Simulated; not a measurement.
# Single-point calculation of Ti$_{27}$CuO$_{27}$ (part 1 of 2)

- system: Ti$_{27}$CuO$_{27}$ (defect cell, 55 atoms in the cell)
- method: DFT PBE, scalar-relativistic, plane waves, PAW, spin-polarised

The structure derives from an entry of the Crystallography Open Database.

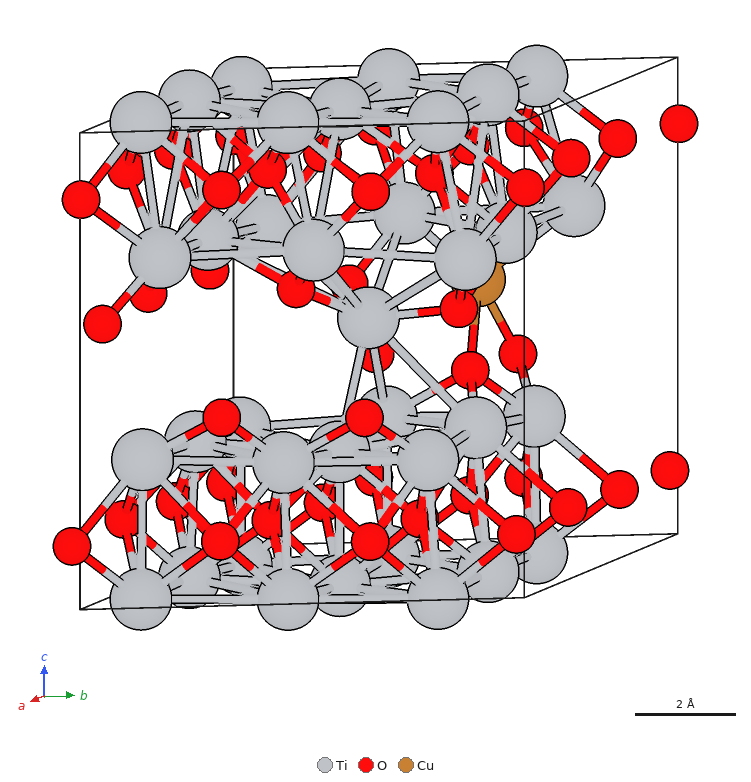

The structure as given in the input (ball-and-stick view of the cell of the calculation, seen slightly off an axis). An atom can appear more than once, as a periodic image.

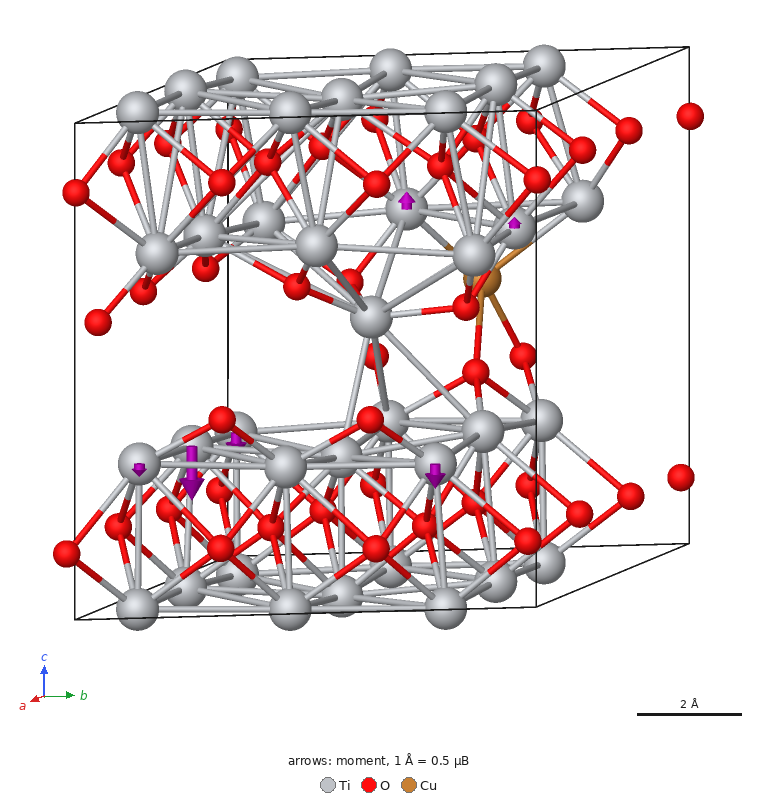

Magnetic moments of the sites as pink arrows (ball-and-stick view of the cell of the calculation, seen slightly off an axis); small moments hardly show. The run is collinear, so the axis drawn is arbitrary. Site moments: Ti11 (−0.53 μB); Ti2 (−0.25 μB); Ti26 (−0.24 μB); Ti6 (0.17 μB); Ti20 (−0.13 μB); Ti18 (0.11 μB); Ti15 (0.08 μB), among others. They are counted near the atoms and needn't add up to the moment of the cell. Atoms are counted from 1 in the order of the input.

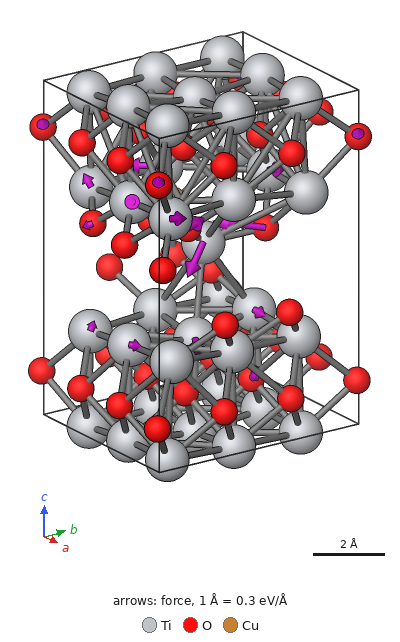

Forces on the atoms as pink arrows (ball-and-stick view of the cell of the calculation, seen slightly off an axis); the smallest are left out. The largest act on O53 (0.47 eV/Å); Ti15 (0.35 eV/Å); Ti6 (0.32 eV/Å); O41 (0.27 eV/Å), among others. Atoms are counted from 1 in the order of the input and aren't labelled in the picture. 

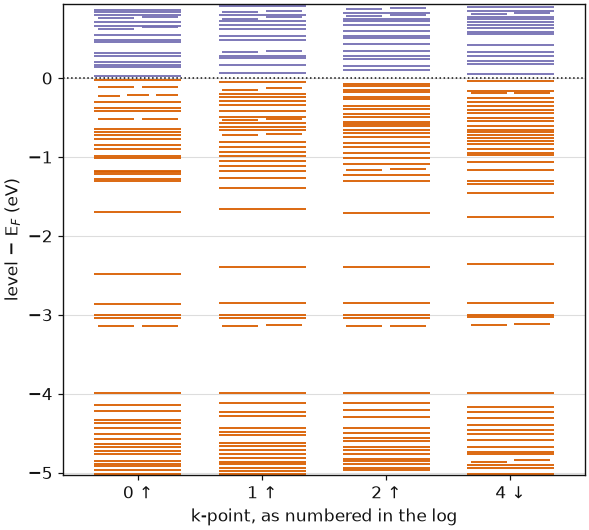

Kohn–Sham levels near the Fermi level (dotted) at the few k-points that the log prints; levels within 0.02 eV of each other stand side by side. The system is metallic on the full mesh.

The input that produced these results follows, with the program's output.

### Input file
```yaml
crystal:
  lattice:
    - [9.093, 0.0, 0.0]
    - [-4.5465, 7.874769, 0.0]
    - [0.0, 0.0, 9.7131]
  atoms:
    - { symbol: Ti, position: [0.2262735749, 0.0957755885, -0.0105149301] }
    - { symbol: Ti, position: [0.2376008065, 0.0965588075, 0.2767190085], spin: -0.25 }
    - { symbol: Ti, position: [0.1773502681, 0.1367489612, 0.6918479749], spin: 0.03 }
    - { symbol: Ti, position: [0.2290786638, 0.4286671399, -0.0023191802], spin: 0.01 }
    - { symbol: Ti, position: [0.2345656048, 0.4249767235, 0.2911597519], spin: -0.03 }
    - { symbol: Ti, position: [0.2225899733, 0.4615027886, 0.7159354331], spin: 0.17 }
    - { symbol: Ti, position: [0.2313254251, 0.762410196, -0.0030912508] }
    - { symbol: Ti, position: [0.2336004424, 0.7575538725, 0.2837971672], spin: -0.04 }
    - { symbol: Ti, position: [0.2061033278, 0.8373973737, 0.7197796394], spin: 0.05 }
    - { symbol: Ti, position: [0.567031512, 0.0966536133, 0.006852874], spin: 0.01 }
    - { symbol: Ti, position: [0.5576703302, 0.1069320062, 0.2900906074], spin: -0.53 }
    - { symbol: Ti, position: [0.5378219022, 0.1282853824, 0.7114533746] }
    - { symbol: Ti, position: [0.5598988007, 0.4328076179, -0.0195695373], spin: 0.01 }
    - { symbol: Ti, position: [0.5647346389, 0.4327920101, 0.2617014785], spin: 0.05 }
    - { symbol: Ti, position: [0.5366746307, 0.4891743186, 0.5376842422], spin: 0.08 }
    - { symbol: Ti, position: [0.5666899835, 0.7687602391, 0.0023109689] }
    - { symbol: Ti, position: [0.5507466448, 0.7353973317, 0.3028267154], spin: -0.04 }
    - { symbol: Ti, position: [0.5547076708, 0.8053458088, 0.7113420856], spin: 0.11 }
    - { symbol: Ti, position: [0.8949941839, 0.1011135574, 0.0053454345] }
    - { symbol: Ti, position: [0.9149855132, 0.1116363835, 0.3002809266], spin: -0.13 }
    - { symbol: Ti, position: [0.8661585448, 0.1338190599, 0.7172218284], spin: 0.02 }
    - { symbol: Ti, position: [0.8980107049, 0.4328914763, -0.0029617153], spin: 0.01 }
    - { symbol: Ti, position: [0.8985767694, 0.4230286574, 0.2841818689], spin: -0.01 }
    - { symbol: Ti, position: [0.8350882419, 0.4687990432, 0.7201645499], spin: 0.03 }
    - { symbol: Ti, position: [0.8958757001, 0.7694544018, -0.0097986147] }
    - { symbol: Ti, position: [0.9092128605, 0.7514014232, 0.2826766973], spin: -0.24 }
    - { symbol: Ti, position: [0.85922917, 0.8183732784, 0.695227877], spin: 0.03 }
    - { symbol: O, position: [0.0093643894, -0.014640737, 0.1343654936] }
    - { symbol: O, position: [-0.0357496183, 0.0384992613, 0.5932206474] }
    - { symbol: O, position: [-0.0053543812, 0.0006664419, 0.8593598137] }
    - { symbol: O, position: [0.0102623536, 0.3194449199, 0.1370730347] }
    - { symbol: O, position: [0.0123968973, 0.3233929923, 0.3961257363] }
    - { symbol: O, position: [0.0064434979, 0.3208092008, 0.8729500338] }
    - { symbol: O, position: [0.0069879463, 0.6553899222, 0.1272355632] }
    - { symbol: O, position: [0.0142377192, 0.6451519695, 0.3880743371], spin: -0.01 }
    - { symbol: O, position: [0.0114591307, 0.6581485788, 0.8617136123] }
    - { symbol: O, position: [0.3439365112, -0.012492221, 0.1393225938], spin: 0.01 }
    - { symbol: O, position: [0.3243896528, 0.0593005851, 0.619739592] }
    - { symbol: O, position: [0.3548776904, -0.0126216293, 0.8769356969] }
    - { symbol: O, position: [0.3431183218, 0.3201783501, 0.1280439823] }
    - { symbol: O, position: [0.2993461805, 0.3639158313, 0.5806172459] }
    - { symbol: O, position: [0.3129518843, 0.3083466781, 0.8575618806] }
    - { symbol: O, position: [0.3446056294, 0.650515192, 0.1357550404] }
    - { symbol: O, position: [0.3347999707, 0.648612599, 0.3966344855], spin: -0.01 }
    - { symbol: O, position: [0.348191643, 0.6530072826, 0.8686385158] }
    - { symbol: O, position: [0.6781498544, -0.0125472833, 0.1464435063] }
    - { symbol: O, position: [0.6461165037, 0.0311412039, 0.6150533416] }
    - { symbol: O, position: [0.675402247, -0.0070048401, 0.8786519887] }
    - { symbol: O, position: [0.6757377938, 0.317574366, 0.1361927479] }
    - { symbol: O, position: [0.6299916559, 0.3585058389, 0.6143137679], spin: -0.01 }
    - { symbol: O, position: [0.6738661481, 0.3098290372, 0.8719236393] }
    - { symbol: O, position: [0.6725917222, 0.6516304522, 0.1304107661] }
    - { symbol: O, position: [0.6536170847, 0.7331042073, 0.5664237484] }
    - { symbol: O, position: [0.6827438903, 0.6879304768, 0.8556066585] }
    - { symbol: Cu, position: [0.0901169492, 0.5815389137, 0.5561600784] }
magnetization:
  spin_polarized: true
basis:
  ecutwfc: 420
  fft_grid_basis: typed
kpoints:
  mp_grid: { grid: [3, 3, 1] }
hamiltonian:
  xc: pbe
  pseudopotentials: { kind: paw }
scf:
  occupations: { method: gaussian, width: 0.05 }
  n_extra_bands: 20
output:
  forces: true
  stress: false
  eigenvalues: true
  bader: false
  write_density: false
  volumetric_format: npy
  populations: true
  band_densities:
    - { e_range: [-0.25, 0.25] }
    - { e_range: [-1.2, 0.0] }
    - { e_range: [0.0, 1.2] }
    - { e_range: [-2.52, -2.26] }
    - { e_range: [-3.18, -2.81] }
  dos:
    e_range: [-30, 8]
    de: 0.02
    method: { smearing: { sigma: 0.03, scheme: gaussian } }
    projected: { site_lists: { Cu: [Cu], O: [O], Ti: [Ti] } }
checkpoint:
  read: start.run
  write: ck
  compress: false
  write_wavefunctions: false
  write_every: 100000
```

Launched with:
```bash
dft run input.yaml --threads 8 --pin off --max-ram 16384MiB --backend cpu --events-out ev --progress --plain --runs-dir out
```

### Log
```
Warning: the band count 273 (scf.n_extra_bands) hosts the net moment |M| = 0.6800 μB (N_el = 505) but caps the reachable moment at 2·n_bands − N_el = 41.0000 μB, below the 309 bands that the automatic rule leaves for it — a moment growing past the seed, or the majority channel's smearing tail, pins there with fewer empty majority states than that count leaves; raise or omit scf.n_extra_bands unless the cap is intended
Warning: checkpoint.read: spin seed differs: saved 441f8b80af66…, current b683d2f19529…; the loaded state replaces the seed-built initial guess (but the starting_ns of a DFT+U solve that opens without the state's occupation matrices), so the run may converge into the producing seed's basin, or, where the symmetry group that follows from this deck's starting moments and starting_ns does not hold the saved magnetisation, lose that magnetisation at its first build. Where atoms have moved since the state was saved, this difference can also decide whether moments are moved with them. A self-consistent run of this deck without the state starts from its starting moments and, under a DFT+U term, its starting_ns
scf.n_extra_bands = 20 over 253 filled bands (N_el = 505.0): the run solves 273 bands
Engine: dft, x86_64-unknown-linux-gnu
Pseudopotentials: kind: paw
Pseudopotential: Ti, paw, valence charge 12, recommended cutoff 420 eV (normal), Ti.paw
Pseudopotential: O, paw, valence charge 6, recommended cutoff 420 eV (normal), O.paw
Pseudopotential: Cu, paw, valence charge 19, recommended cutoff 420 eV (normal), Cu.paw
Functional definition: PBE
  parameter kappa = 0.804
  parameter beta = 0.06672455060314922
  exchange = pbe_x(kappa = kappa, mu = beta*pi^2/3)
  correlation = pbe_c(beta = beta)
Crystal: 55 atoms, lattice volume = 695.509 Å³
Basis set: ecut = 420 eV, 13581 PW (Γ), exchange–correlation on 128×128×144 points (8 copies of the dense FFT grid, shifted against one another)
Bands: 273, of which v1, the nominal top of the filled ones, is band 253 counted from 1 (252 counted from 0)
Symmetry: 1 space group operations
Space group: P1 (ITA 1), of the structure as read, at distance tolerance 8.9e-5 Å
Magnetic group: BNS 1.1 (UNI 1), of the structure as read, at distance tolerance 8.9e-5 Å
k-points: 5 of 9 (time reversal used)
Non-local potential: Ti, projectors of the file, l = 0: 3, l = 1: 2, l = 2: 3, l = 3: 1
Non-local potential: O, projectors of the file, l = 0: 2, l = 1: 2, l = 2: 1
Non-local potential: Cu, projectors of the file, l = 0: 3, l = 1: 2, l = 2: 3, l = 3: 1
PAW form: soft (Blöchl's): semilocal exchange-correlation on the pseudo side does not see the compensation charge
PAW one-centre angular grid: Ti, 590 points (default); XC on 64 Gauss nodes
PAW one-centre angular grid: O, 110 points (default); XC on 64 Gauss nodes
PAW one-centre angular grid: Cu, 590 points (default); XC on 64 Gauss nodes
Initial density: read from a saved state, or passed on in memory by an earlier SCF of this step, an earlier step, the calling program or the single point that the run made first
Stability of the state it starts from, as read at its close in the collinear treatment: not read negative (Ritz values of 1 − χ₀K, real part plus size of imaginary part, from 0.27 to 0.32, by its mixing steps under no symmetry); its run was given moments
Starting moments: Σ|m| = 1.92 μB on 25 of 55 sites; this step starts from the density that it was given
Initial wavefunctions: pseudopotential atomic-orbital guess
Functional: x = pbe(κ = 0.804, μ = 0.2195149727645171), c = pbe(β = 0.06672455060314922)
iter 1 solved again at ethr=4.21e-6 eV; its pass at ethr=3.10e-3 eV (dr2=2.13e-2 eV) is discarded
SCF iter   1: F=—  HF=-89483.998813 eV  |F-HF|=—  |Δ(HF+E_count)|=         —  Δρ=3.48e-6 (↑3.45e-6 ↓3.48e-6)  dr2=3.41e-7  dr2_m=4.89e-9  M=-1.274 μB ∫|m|=4.071 μB  β_m=0.30  ethr=4.21e-6  ⟨swp⟩=3.8  Hψ=16235  notcnv=0
eigensolver tolerance schedule: the retry pair's looser diagonalisation over-reported the residual by 62315.68 of it (diagonalisation noise at an unbounded share of the residual, at the tolerance the schedule requests for it); recorded, not acted on — ethr = c·dr2/N_el stays at c = 1.0e-1
preconditioner: auto → Kerker (q_TF=auto, 2.587 Å⁻¹)  [metal: Δε(μ)=0.035 eV  Ē_g=8.065 eV  σ=0.050 eV  W_gap=0.37  n_scr=210 (ndim 8)  ℏωp=23.6 eV  f_vac=0.031  D(μ)=18.66/eV (n_scr^D=120)]
spin=Collinear: Kerker preconditioning applied to the charge; magnetization (m = ρ↑ − ρ↓) channel mixes plain (no charge-response kernel on spin).
SCF iter   2: F=—  HF=-89483.999790 eV  |F-HF|=—  |Δ(HF+E_count)|=   9.76e-4  Δρ=2.41e-6 (↑2.33e-6 ↓2.41e-6)  dr2=1.72e-7  dr2_m=7.93e-10  M=-1.274 μB ∫|m|=4.071 μB  β_m=0.24  ethr=6.76e-11  ⟨swp⟩=5.1  Hψ=8914  notcnv=0
SCF iter   3: F=-89483.999790 eV  HF=-89483.999790 eV  |F-HF|=1.88e-8  |Δ(HF+E_count)|=   1.54e-8  Δρ=9.84e-7 (↑9.81e-7 ↓9.84e-7)  dr2=2.29e-8  dr2_m=3.40e-10  M=-1.274 μB ∫|m|=4.071 μB  ethr=1.98e-11  ⟨swp⟩=10.7  Hψ=7508  notcnv=0
SCF 1 converged in 3 iterations: F = -89483.999790 eV  dr2 = 2.29e-8
  greatest PAW one-centre occupation: 1.000 electrons in one spin orbital (limit 2), on the Cu atom at site 54 (counted from 0), in its partial waves of l = 0
NSCF: frozen V_eff on 5 k-points
SCF converged after 3 iterations
Magnetization: -1.2745 μB (251.8628 up, 253.1372 down)
Absolute magnetization: 4.1452 μB (∫|ρ↑−ρ↓|, with the PAW one-centre terms)
Spin contamination: 1.1505 ħ² per cell (⟨S²⟩ above its minimum at these occupations)
Per-site moments (μB) at R_I (Å): [(0.003981769298594391, 0.8726917124853569), (-0.24932721545686204, 0.8902729330999491), (0.03306156187822658, 0.795145453008727), (0.007299019335122195, 0.8716686461642992), (-0.027187630109072214, 0.8360410242573034), (0.1728254967334115, 0.784986197417786), (0.0008103857945272057, 0.8756808389459202), (-0.03950570166225063, 0.8188776728717981), (0.054288863763945594, 0.8252249378781948), (0.012857452977329037, 0.8592372091545797), (-0.5337699134814216, 0.9214938389320589), (0.003212619478565547, 0.7713342082296205), (0.008975293817694996, 0.8841391784027895), (0.05472670740215099, 0.8843492793640606), (0.07859230527166083, 0.7902693910431386), (0.0008344338952377588, 0.8711392113674701), (-0.035048864738735884, 0.7997761350755913), (0.10763846296679881, 0.8054375506083721), (0.0027103321114986118, 0.8744206992954462), (-0.12793622874551452, 0.7884327177711695), (0.017730222205845494, 0.8009909633785072), (0.010494293947248642, 0.8719697198994246), (-0.01011516180159819, 0.8262266307115994), (0.027272391114659022, 0.7902944416464412), (-0.0005242090588150813, 0.882583476454029), (-0.2425004879387513, 0.8058110097763959), (0.03449862016596193, 0.8238253686509628), (0.0022024741397716667, 0.9088117922122074), (-0.0031867357753163367, 0.7976813193988609), (0.00044837232514871974, 0.8744206992954462), (0.0005131302675244848, 0.8843465481442069), (0.002634281695580242, 0.7884327177711695), (0.0008404523928028275, 0.8719697198994246), (-0.0002499038412030437, 0.8855172738160733), (-0.005523970162353253, 0.8058110097763959), (-0.0004908583104470622, 0.8909877583522804), (0.007235999088803399, 0.8902729330999491), (-0.0027135158069800606, 0.795145453008727), (0.001231261561032413, 0.8428702131411125), (0.0005213244026605512, 0.8918725464044124), (0.0005058969004327793, 0.784986197417786), (0.001944285861984702, 0.8716686461642992), (-0.00017362295327366046, 0.8983442008742623), (-0.01015354321585488, 0.7997761350755913), (-0.00028718693525202696, 0.8796834577593173), (0.0007135775967669905, 0.9034063468168568), (0.0024657439180937025, 0.7713342082296205), (-0.0008325821056494719, 0.8592372091545797), (0.004619724914853975, 0.8852020803115035), (-0.006525032639669002, 0.7902944416464412), (0.0007378688450249827, 0.8546179143068513), (0.002338981693041013, 0.8843492793640606), (-0.0013407588909095313, 0.8009125442252429), (0.0014874138720303543, 0.8711392113674701), (0.004897695073905458, 0.8120319884382254)]
Free energy (F): -89483.999790 eV
Harris-Foulkes:  -89483.999790 eV  (|F-HF|=1.88e-8)
Internal energy: -89483.976468 eV  (E = F + TS)
E sigma→0 (E₀):  -89483.988129 eV
Entropy (-TS):   -0.023321 eV (-0.424 meV/atom)
Fermi energy:    12.100380 eV
--- Per-component energies (eV) ---
  E_band       = -5228.602949
  E_kinetic    = 12354.658719
  E_local      = -42655.806572  (includes V_loc(G=0)·N_el)
  E_nonlocal   = 1899.072339
  E_hartree    = 17564.703504
  E_xc         = -4707.862632
  E_vxc        = -5944.163067  (∫ρ·V_xc dr)
  E_paw        = -34205.599628  (= ΣΔE_a)
  E_vpaw       = -6011.854555  (= ΣTr[D̂ρ^β])
  E_aug_tail   = 0.069228  (compensation charges beyond the density's cutoff)
  E_ewald      = -39733.211427
  E_smearing   = -0.023321  (= −TS)
  E_closure    = -0.000000  (closes the sum)
  Σ components = -89483.999790   (vs F -89483.999790, Δ=0.00e0)
```

A run of the calculation behind this (55 atoms in its input, 3 SCF iterations) took 43 s of wall time on 8 threads of AMD EPYC 9R45 (Zen 5), with a peak memory of 9.2 GiB. The machine was shared, and the program was a development build.
